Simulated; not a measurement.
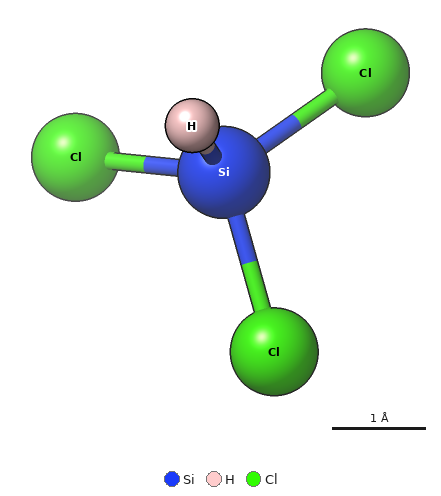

*The input geometry (ball-and-stick view, seen at a tilt).*

Bond lengths as drawn: Cl–Si 2.03 Å and H–Si 1.47 Å.

**Run report: SiHCl3, single-point calculation**

The run: single-point calculation of SiHCl3. Method and program: RKS r2SCAN-D4/def2-TZVPP.

The geometry comes from this level: PBE0-D4/def2-TZVP.

## Input file
```yaml
crystal:
  periodic: [false, false, false]
  atoms:
    - {symbol: Si, position_ang: [-0.293993, 0.519223, -1.322687]}
    - {symbol: H, position_ang: [1.169998, 0.622495, -1.388963]}
    - {symbol: Cl, position_ang: [-1.085063, 0.954556, -3.140476]}
    - {symbol: Cl, position_ang: [-0.814816, -1.369393, -0.792013]}
    - {symbol: Cl, position_ang: [-1.002094, 1.829875, 0.055847]}
basis:
  gaussian: {orbitals: def2-TZVPP}
hamiltonian: {xc: r2scan, dispersion: d4}
```

Run as:
```bash
dft run in.yaml --threads 8 --pin off --events-out ev --progress --plain --max-ram 19148MiB
```

## The program's output
```
Functional definition: r2SCAN
  name "r2SCAN"
  cite "Furness, Kaplan, Ning, Perdew & Sun, J. Phys. Chem. Lett. 11, 8208 (2020) doi:10.1021/acs.jpclett.0c02405"
  cite "Furness, Kaplan, Ning, Perdew & Sun, J. Phys. Chem. Lett. 11, 9248 (2020) doi:10.1021/acs.jpclett.0c03077"
  parent r2scan
  parameter k0 = 0.174
  parameter k1 = 0.065
  parameter a1 = 4.9479
  exchange = r2scan_x(k0 = k0, k1 = k1, a1 = a1)
  correlation = r2scan_c
1229 factors; their error is unknown
mean field evaluation 1: about -45463.8265 eV, gradient 1.8e1 eV
mean field evaluation 2: about -45464.0006 eV, gradient 1.7e1 eV
mean field evaluation 4: about -45464.5220 eV, gradient 1.5e0 eV
mean field evaluation 8: about -45464.5246 eV, gradient 4.5e-2 eV
mean field evaluation 16: about -45464.4848 eV, gradient 5.1e-5 eV
mean field -45464.48476939 eV, -1670.7889983406 hartree, gradient 5.1e-5 eV, S^2 0.000000; 0 other end points of the search recorded, 0 dependent functions left out
reference -45464.48477861 eV, -1670.7889986793 hartree; 33, 33 occupied and 149, 149 virtual orbitals, 1229 factors
Total energy: -45464.52521856 eV, -1670.7904848202 hartree
```

## Key numbers

```tsv
quantity	value
outcome	converged
total energy	−45464.5252 eV
mean-field energy	−45464.4848 eV
dispersion energy	−0.0404 eV
SCF solution under orbital rotations	stable
hardware	8 threads of Arm Neoverse V2, 23 GiB of memory available, shared host
wall time	1.4 s (CPU time 8.3 s)
peak memory	0.64 GiB
```
